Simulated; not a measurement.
# Bands of BiClO along high-symmetry lines

BiClO (space group P4/nmm, No. 129), with a = 3.886 Å and c = 7.349 Å. The bands below were calculated with the PBE functional (a plane-wave cutoff of 420 eV and 6 × 6 × 4 k-points). Dots are the computed points. Zero is the top of the valence band.

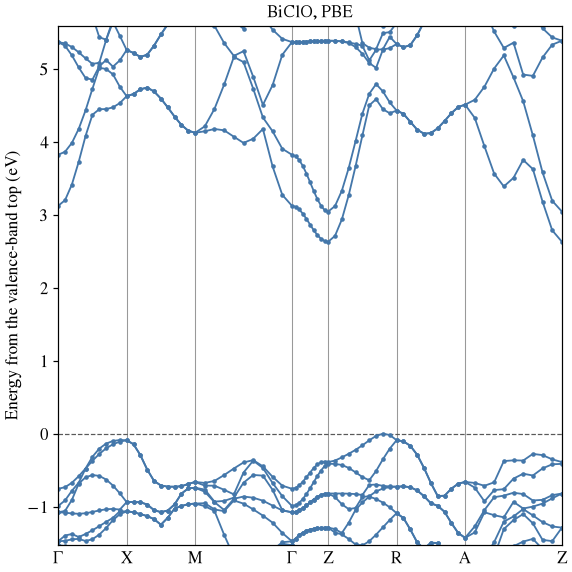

On the lines shown, the highest filled state is between R and Z (about 20 % of the way from R), the lowest empty one at Z. That makes an indirect gap of 2.63 eV. Vertical transitions start at 3.02 eV, at Z. PBE as a rule gives too small a gap, so the measured one is probably larger. The run leaves out spin–orbit coupling, which for Bi splits and shifts bands noticeably.

Measured cost: 3 s on 1 × NVIDIA H100 80GB HBM3 (shared by up to 3 runs) with 3 threads of AMD EPYC 7R13 (Zen 3), shared host (SCF and bands, PBE, BiClO, 6 atoms, k-mesh 6×6×4, cutoff 420 eV).
